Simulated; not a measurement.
Single-point calculation, with input and output: Li2Nb2O7 (charge −2)

System: Li2Nb2O7 (defect cell, 11 atoms in the cell, total charge −2).
Method: DFT PBE, scalar-relativistic, plane waves, PAW, PAW set soft_1, no spin polarisation.

The structure derives from an entry of the Crystallography Open Database. Figures and captions count atoms from 1; the log counts them from 0 in places.

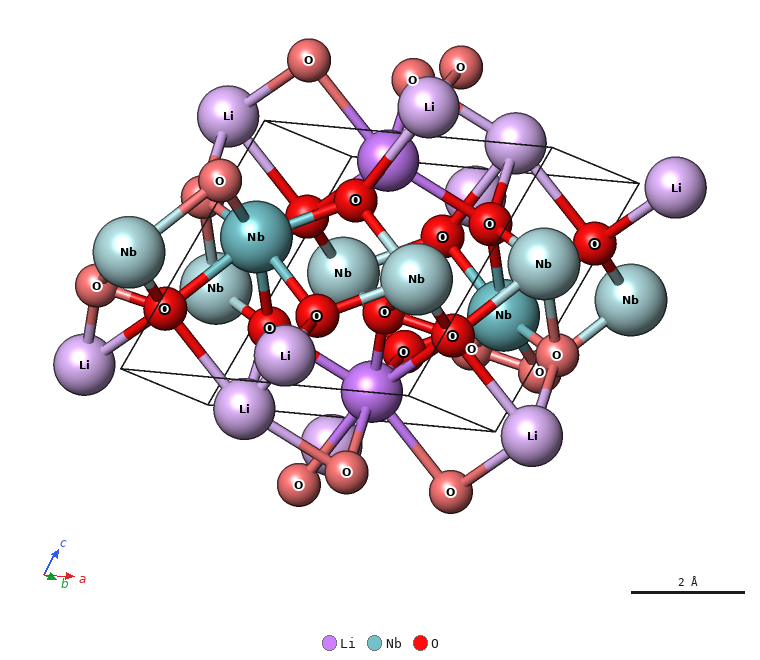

*The structure as given in the input (ball-and-stick view of the reduced cell, seen at an oblique angle; neighbours outside the cell are drawn fainter).*

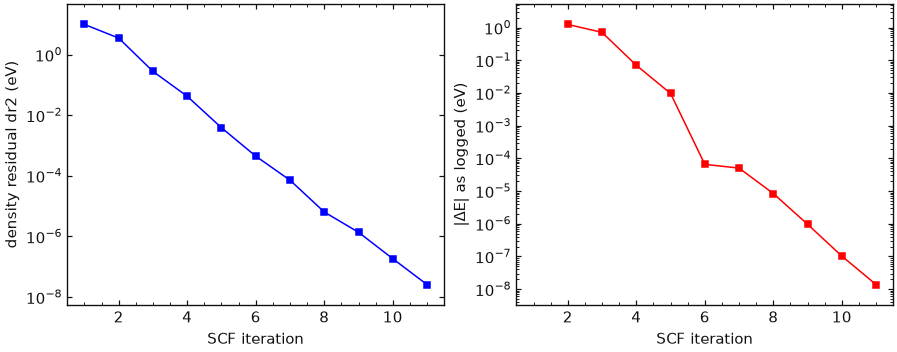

*Convergence of the self-consistent field: density residual dr2 and size of the energy change against the SCF iteration.*

The residual falls at every step.

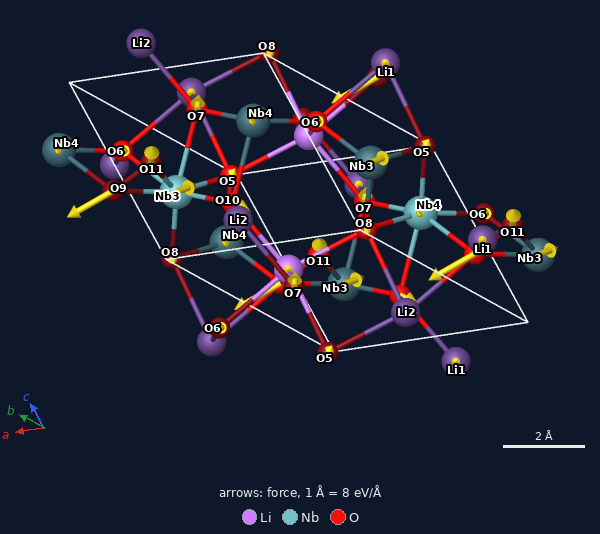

*Forces on the atoms as yellow arrows (ball-and-stick view of the reduced cell, seen at an oblique angle; neighbours outside the cell are drawn fainter; atoms are numbered from 1 in the order of the input); the smallest are left out.*

The largest act on O9 (10.61 eV/Å); O11 (6.81 eV/Å); Nb3 (6.44 eV/Å); O10 (4.22 eV/Å), among others. The geometry is not a stationary point of this energy.

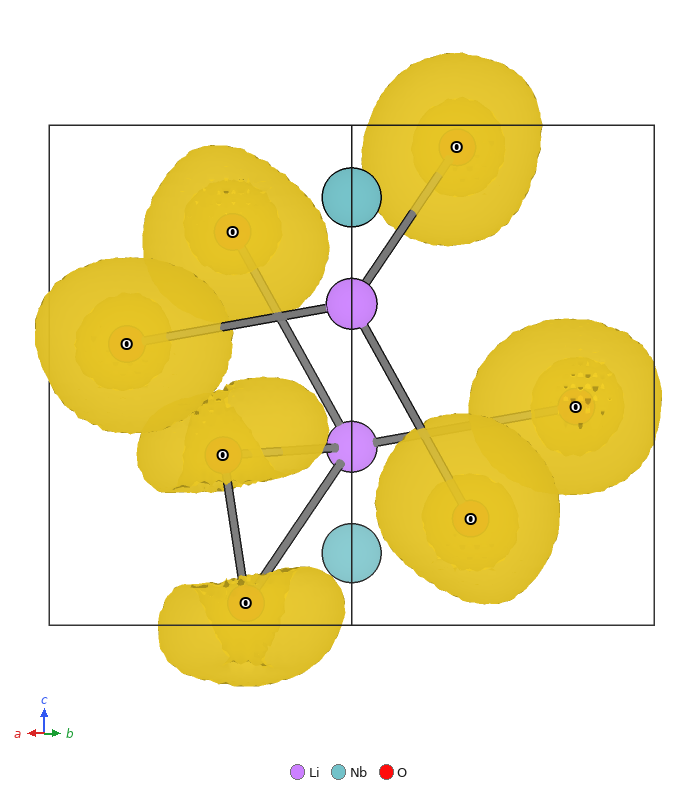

*Isosurface of the electron localisation function at 0.75 (yellow), seen along [110]. Only the valence region is drawn (cores and ρ < 0.01 e/Å³ removed). Sticks mark near contacts. The outline is the calculation cell.*

Values along the shortest contacts: O–O (1.30 Å): the ELF peaks at about 0.75 between the atoms, which marks a covalent bond. Li–O (1.78 Å): the ELF is about 0.65 at the midpoint. Core electrons are frozen (PAW), so the fields are smoothed inside the atomic spheres.

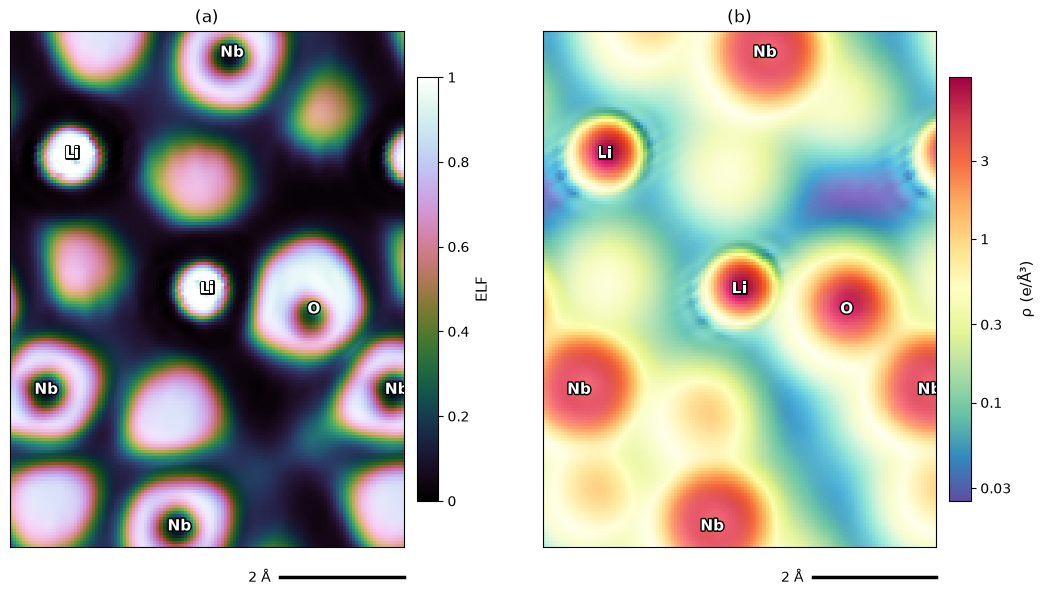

*(a) ELF; (b) valence electron density on the (011̄) plane of the calculation cell.*

Li–O (1.78 Å): the density is about 0.57 e/Å³ at the midpoint; the ELF is about 0.65 at the midpoint. Nb–O (1.88 Å): ρ is about 1.2 e/Å³ halfway; the ELF peaks at about 0.80 in the valence shell of O, 0.6 Å from its nucleus, and drops to about 0.25 between the two atoms (a polar contact without a shared pair, in a metal). Away from the nuclei the density in this plane falls to 0.03 e/Å³ at its lowest. The strong features right at Li and Nb lie inside the PAW spheres (semicore, d or f shells) and say nothing about bonding.

The input and output of the run follow.

**Input**
```yaml
crystal:
  lattice:
    - [2.6226451508, 1.5141848838, 4.8178547354]
    - [-2.6226451508, 1.5141848838, 4.8178547354]
    - [0.0, -3.0283697676, 4.8178547354]
  atoms:
    - { symbol: Li, position: [0.3570271759, 0.3570271759, 0.3570271759] }
    - { symbol: Li, position: [0.6429728241, 0.6429728241, 0.6429728241] }
    - { symbol: Nb, position: [0.1441762408, 0.1441762408, 0.1441762408] }
    - { symbol: Nb, position: [0.8558237592, 0.8558237592, 0.8558237592] }
    - { symbol: O, position: [0.5625415215, 0.9559794344, 0.2132539458] }
    - { symbol: O, position: [0.2132539458, 0.5625415215, 0.9559794344] }
    - { symbol: O, position: [0.9559794344, 0.2132539458, 0.5625415215] }
    - { symbol: O, position: [0.4374584785, 0.0440205656, 0.7867460542] }
    - { symbol: O, position: [0.7867460542, 0.4374584785, 0.0440205656] }
    - { symbol: O, position: [0.0440205656, 0.7867460542, 0.4374584785] }
    - { symbol: O, position: [-0.2880173862, 1.2880414357, 0.3401034027] }
total_charge: -2
basis:
  ecutwfc: 420
kpoints:
  mp_grid: { grid: [6, 6, 6] }
hamiltonian:
  xc: pbe
  pseudopotentials: { kind: paw, paw: { folder: soft_1 } }
scf:
  occupations: { method: gaussian, width: 0.05 }
output:
  forces: true
  stress: true
  eigenvalues: true
  write_density: true
  write_potential: true
  elf: true
  volumetric_format: npy
```

Launched with:
```bash
dft run input.yaml --threads 4 --pin off --max-ram 8192MiB --backend cpu --events-out ev --progress --plain --runs-dir out
```

**Output**
```
Engine: dft, x86_64-unknown-linux-gnu
Pseudopotentials: kind: paw
Pseudopotential: Li, paw, valence charge 3, recommended cutoff 420 eV (normal), [file]
Pseudopotential: Nb, paw, valence charge 13, recommended cutoff 420 eV (normal), [file]
Pseudopotential: O, paw, valence charge 6, recommended cutoff 420 eV (normal), [file]
Functional definition: PBE
  parameter kappa = 0.804
  parameter beta = 0.06672455060314922
  exchange = pbe_x(kappa = kappa, mu = beta*pi^2/3)
  correlation = pbe_c(beta = beta)
Crystal: 11 atoms, lattice volume = 114.795 Å³
Basis set: ecut = 420 eV, 2237 PW (Γ), exchange–correlation on 80×80×80 points (8 copies of the dense FFT grid, shifted against one another)
Bands: 49, of which v1, the nominal top of the filled ones, is band 38 counted from 1 (37 counted from 0)
Symmetry: 1 space group operations
Space group: P1 (ITA 1), of the structure as read, at distance tolerance 4.9e-5 Å
k-points: 112 of 216 (time reversal used)
Non-local potential: Li, projectors of the file, l = 0: 3, l = 1: 2, l = 2: 1
Non-local potential: Nb, projectors of the file, l = 0: 3, l = 1: 2, l = 2: 2, l = 3: 1
Non-local potential: O, projectors of the file, l = 0: 2, l = 1: 2, l = 2: 1
PAW form: soft (Blöchl's): semilocal exchange-correlation on the pseudo side does not see the compensation charge
PAW one-centre angular grid: Li, 110 points (default); XC on 96 Gauss nodes
PAW one-centre angular grid: Nb, 590 points (default); XC on 64 Gauss nodes
PAW one-centre angular grid: O, 110 points (default); XC on 64 Gauss nodes
Initial density: superposition of atomic densities (chi_scale 0.1, normalization cell, long waves kept (reshape's long-wave potential 0.04 eV rms))
Initial wavefunctions: pseudopotential atomic-orbital guess
Functional: x = pbe(κ = 0.804, μ = 0.2195149727645171), c = pbe(β = 0.06672455060314922)
SCF iter   1: F=—  HF=-13469.445932 eV  |F-HF|=—  |Δ(HF+E_count)|=         —  Δρ=8.39e-2  dr2=9.95e0  ethr=3.10e-3  ⟨swp⟩=6.0  Hψ=21987  notcnv=0  defer=21
preconditioner: auto → Kerker (q_TF=auto, 2.547 Å⁻¹)  [metal: Δε(μ)=0.002 eV  Ē_g=13.036 eV  σ=0.050 eV  W_gap=0.02  n_scr=26 (ndim 8)  ℏωp=25.9 eV  f_vac=0.000  D(μ)=5.80/eV (n_scr^D=58)]
SCF iter   2: F=—  HF=-13468.196542 eV  |F-HF|=—  |Δ(HF+E_count)|=    1.25e0  Δρ=4.64e-2  dr2=3.52e0  ethr=3.10e-3  ⟨swp⟩=2.2  Hψ=10231  notcnv=0  defer=558
SCF iter   3: F=—  HF=-13467.482111 eV  |F-HF|=—  |Δ(HF+E_count)|=   7.14e-1  Δρ=9.67e-3  dr2=2.80e-1  ethr=3.10e-3  ⟨swp⟩=2.6  Hψ=10360  notcnv=0  defer=563
SCF iter   4: F=—  HF=-13467.411503 eV  |F-HF|=—  |Δ(HF+E_count)|=   7.06e-2  Δρ=3.85e-3  dr2=4.22e-2  ethr=3.69e-4  ⟨swp⟩=2.5  Hψ=7183  notcnv=0  defer=548
SCF iter   5: F=—  HF=-13467.401800 eV  |F-HF|=—  |Δ(HF+E_count)|=   9.70e-3  Δρ=1.37e-3  dr2=3.87e-3  ethr=5.55e-5  ⟨swp⟩=2.1  Hψ=8072  notcnv=0  defer=548
SCF iter   6: F=—  HF=-13467.401865 eV  |F-HF|=—  |Δ(HF+E_count)|=   6.56e-5  Δρ=5.50e-4  dr2=4.46e-4  ethr=5.09e-6  ⟨swp⟩=2.0  Hψ=7293  notcnv=0  defer=548
SCF iter   7: F=—  HF=-13467.401916 eV  |F-HF|=—  |Δ(HF+E_count)|=   5.04e-5  Δρ=1.97e-4  dr2=7.19e-5  ethr=5.86e-7  ⟨swp⟩=2.0  Hψ=7940  notcnv=0  defer=548
SCF iter   8: F=—  HF=-13467.401924 eV  |F-HF|=—  |Δ(HF+E_count)|=   8.42e-6  Δρ=6.32e-5  dr2=6.40e-6  ethr=9.46e-8  ⟨swp⟩=2.0  Hψ=7305  notcnv=0  defer=548
SCF iter   9: F=—  HF=-13467.401925 eV  |F-HF|=—  |Δ(HF+E_count)|=   9.65e-7  Δρ=2.67e-5  dr2=1.37e-6  ethr=8.42e-9  ⟨swp⟩=2.0  Hψ=6961  notcnv=0  defer=548
SCF iter  10: F=—  HF=-13467.401925 eV  |F-HF|=—  |Δ(HF+E_count)|=   1.03e-7  Δρ=1.04e-5  dr2=1.84e-7  ethr=1.81e-9  ⟨swp⟩=2.2  Hψ=7409  notcnv=0  defer=548
SCF iter  11: F=-13467.401925 eV  HF=-13467.401925 eV  |F-HF|=8.42e-9  |Δ(HF+E_count)|=   1.38e-8  Δρ=3.21e-6  dr2=2.57e-8  ethr=1.32e-10  ⟨swp⟩=16.7  Hψ=38690  notcnv=0
SCF 1 converged in 11 iterations: F = -13467.401925 eV  dr2 = 2.57e-8
  greatest PAW one-centre occupation: 1.000 electrons in one spin orbital (limit 2), on the Li atom at site 0 (counted from 0), in its partial waves of l = 0
SCF converged after 11 iterations
Free energy (F): -13467.401925 eV
Harris-Foulkes:  -13467.401925 eV  (|F-HF|=8.42e-9)
Internal energy: -13467.394889 eV  (E = F + TS)
E sigma→0 (E₀):  -13467.398407 eV
Entropy (-TS):   -0.007036 eV (-0.640 meV/atom)
Fermi energy:    11.787165 eV
--- Per-component energies (eV) ---
  E_band       = -506.264491
  E_kinetic    = 2023.273989
  E_local      = -5133.960034  (includes V_loc(G=0)·N_el)
  E_nonlocal   = 523.054310
  E_hartree    = 1879.951148
  E_xc         = -876.223671
  E_vxc        = -1097.610410  (∫ρ·V_xc dr)
  E_paw        = -7357.206946  (= ΣΔE_a)
  E_vpaw       = -580.928995  (= ΣTr[D̂ρ^β])
  E_aug_tail   = 0.006088  (compensation charges beyond the density's cutoff)
  E_ewald      = -4526.289773
  E_smearing   = -0.007036  (= −TS)
  E_closure    = -0.000000  (closes the sum)
  E_deformation_potential = -34.114195  (in the stress; not in F)
  Σ components = -13467.401925   (vs F -13467.401925, Δ=0.00e0)
--- Forces (eV/Å), atoms counted from 1 ---
  atom   1  Li    -0.61492702    -0.75793332    -0.80049152
  atom   2  Li    -0.13110213     0.22686921    -0.07066897
  atom   3  Nb     4.57013243     0.38528997     4.52001897
  atom   4  Nb    -0.00296488     1.12685797    -0.37320971
  atom   5  O     -0.37949316    -1.68800294     0.71917695
  atom   6  O      1.69791830     0.82164719     1.44744931
  atom   7  O      0.08359304     0.33195468     3.87476787
  atom   8  O      0.43027544    -0.34687298    -1.39299884
  atom   9  O     -4.93093405     7.78855776    -5.26232397
  atom  10  O      3.07866517    -2.32369942    -1.70399117
  atom  11  O     -3.80116298    -5.56472297    -0.95775770
  max |Σ_I F_I| component: 5.48e-5 eV/Å
--- Stress (GPa, compression-positive) ---
       20.324024      -3.440062       8.947250
       -3.440057      27.465200      -2.034172
        8.947251      -2.034182       7.519346
  P = ⅓ Tr σ = 18.4362 GPa (184.362 kbar)
--- Band table (eV; the first three rows and the last of 112) ---
  k-point 0: bands = ["-45.5961", "-45.4920", "-36.7831", "-36.3480", "-22.9894", "-22.3009", "-22.0312", "-21.7933", "-21.7461", "-21.5670", "-15.9723", "-9.4439", "-8.7101", "-8.4362", "-8.1744", "-8.0662", "-6.6830", "0.6270", "0.7879", "1.2149", "3.6272", "3.6530", "4.0978", "4.1262", "4.2444", "4.4760", "4.7125", "5.3675", "5.5537", "6.0554", "6.2015", "6.3713", "6.4718", "6.8012", "6.9042", "7.9033", "8.5196", "11.8017", "12.0744", "12.3640", "12.5038", "12.5338", "13.5833", "14.1630", "15.2088", "15.5785", "15.9275", "16.5965", "16.6273"]
  k-point 1: bands = ["-45.5920", "-45.4961", "-36.7831", "-36.3480", "-22.9982", "-22.2843", "-22.0266", "-21.8245", "-21.7295", "-21.5679", "-15.9624", "-9.3898", "-8.7237", "-8.5005", "-8.1810", "-8.0401", "-6.6755", "0.5355", "0.8266", "1.1580", "3.4818", "3.6991", "3.9150", "4.1240", "4.5445", "4.6172", "4.8262", "5.0868", "5.8482", "5.9260", "6.0884", "6.4049", "6.5277", "6.8342", "6.9370", "7.7689", "8.5291", "11.6774", "11.9279", "12.4777", "12.5812", "12.6768", "13.6323", "14.2509", "14.9821", "15.7065", "15.9096", "16.3737", "16.8303"]
  k-point 2: bands = ["-45.5824", "-45.5058", "-36.7831", "-36.3480", "-23.0153", "-22.2442", "-22.0176", "-21.8928", "-21.6845", "-21.5827", "-15.9432", "-9.2184", "-8.7259", "-8.6025", "-8.3674", "-7.9812", "-6.5973", "0.3266", "0.8796", "1.0521", "3.5060", "3.5889", "3.9313", "4.1283", "4.6337", "4.7018", "4.9611", "5.2569", "5.6466", "5.8585", "6.2705", "6.5181", "6.5787", "6.7791", "6.8532", "7.5622", "8.5706", "11.5901", "11.7468", "12.4102", "12.7234", "12.9237", "13.8293", "14.2440", "14.7999", "15.6346", "15.9816", "16.2927", "17.1263"]
  k-point 111: bands = ["-45.5958", "-45.4922", "-36.7831", "-36.3480", "-22.9915", "-22.3028", "-22.0313", "-21.7940", "-21.7549", "-21.5577", "-15.9642", "-9.2993", "-8.7333", "-8.4491", "-8.3106", "-8.0735", "-6.6539", "0.5956", "1.0343", "1.1708", "3.6136", "3.7857", "4.0525", "4.1791", "4.3342", "4.4395", "4.6863", "5.1289", "5.2673", "5.7828", "6.1127", "6.3643", "6.5560", "6.6566", "6.7804", "7.9448", "8.7195", "11.7557", "12.1602", "12.4148", "12.5947", "12.6780", "13.7309", "15.2255", "15.3033", "15.6313", "15.6840", "16.0574", "16.7065"]
```

**Summary**

| quantity | value |
| --- | --- |
| outcome | converged |
| electrons treated | 76 |
| free energy | −13467.4019 eV |
| Fermi energy | 11.787 eV |
| gap on the k-point mesh | none (metallic) |
| pressure | 18.44 GPa |
| largest force (length of the vector) | 10.615 eV/Å |
| hardware | 4 threads of Intel Xeon (Granite Rapids), 32 GiB of memory available, shared host |
| wall time | 11 s (CPU time 44 s) |
| peak memory | 0.8 GiB |
